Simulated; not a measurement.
## Run report: AlSiH$_{3}$SO, single-point calculation

AlSiH$_{3}$SO, SMILES O1[SiH2][AlH][S]1, computed with RKS PBE-D4/def2-TZVPP.

The geometry is a minimum found at another level. The geometry comes from this level: PBE0-D4/def2-TZVP.

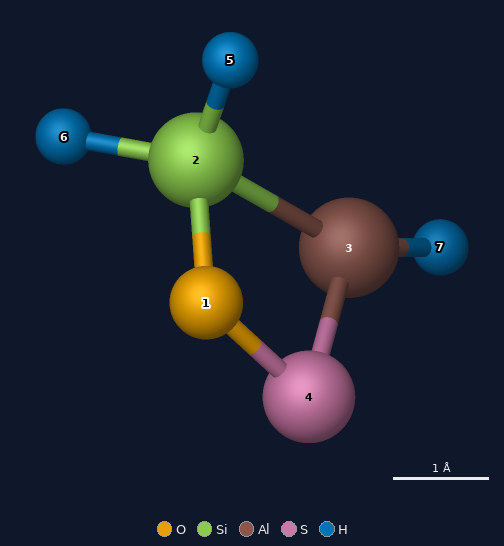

Figure 1. The input geometry (ball-and-stick view, seen at a tilt; atoms are numbered from 1 in the order of the input). Sticks mark near contacts.

**Input**
```yaml
crystal:
  periodic: [false, false, false]
  atoms:
    - {symbol: O, position_ang: [-1.389932, -0.000304, -0.704713]}
    - {symbol: Si, position_ang: [-0.361213, 0.904748, 0.288754]}
    - {symbol: Al, position_ang: [1.117436, -1.000208, 0.045310]}
    - {symbol: S, position_ang: [-0.690273, -1.479765, -1.122157]}
    - {symbol: H, position_ang: [-1.047142, 1.202528, 1.577058]}
    - {symbol: H, position_ang: [-0.064343, 2.212155, -0.360498]}
    - {symbol: H, position_ang: [2.435466, -1.839155, 0.276236]}
basis:
  gaussian: {orbitals: def2-TZVPP}
hamiltonian: {xc: pbe, dispersion: d4}
```

Launched with:
```bash
dft run in.yaml --threads 2 --pin off --events-out ev --progress --plain --max-ram 4352MiB
```

**What the program printed**
```
Functional definition: PBE
  name "PBE"
  cite "Perdew, Burke & Ernzerhof, Phys. Rev. Lett. 77, 3865 (1996) doi:10.1103/PhysRevLett.77.3865"
  parent pbe
  parameter kappa = 0.804
  parameter beta = 0.06672455060314922
  exchange = pbe_x(kappa = kappa, mu = beta*pi^2/3)
  correlation = pbe_c(beta = beta)
1169 factors; their error is unknown
mean field evaluation 1: about -27386.9510 eV, gradient 5.8e1 eV
mean field evaluation 2: about -27267.6061 eV, gradient 2.0e2 eV
mean field evaluation 4: about -27392.4655 eV, gradient 1.7e1 eV
mean field evaluation 8: about -27393.3713 eV, gradient 1.5e-1 eV
mean field evaluation 16: about -27393.3484 eV, gradient 8.7e-5 eV
mean field -27393.34841540 eV, -1006.6869863876 hartree, gradient 1.9e-5 eV, S^2 0.000000; 0 other end points of the search recorded, 0 dependent functions left out
reference -27393.34845768 eV, -1006.6869879411 hartree; 27, 27 occupied and 172, 172 virtual orbitals, 1169 factors
Total energy: -27393.53868535 eV, -1006.6939786793 hartree
```

**Key numbers**

| quantity | value |
| --- | --- |
| outcome | converged |
| total energy | −27393.5387 eV |
| mean-field energy | −27393.3485 eV |
| dispersion energy | −0.1902 eV |
| SCF solution under orbital rotations | stable |
| hardware | 2 threads of Arm Neoverse V2, 23 GiB of memory available, shared host |
| wall time | 2.2 s (CPU time 4.2 s) |
| peak memory | 0.24 GiB |
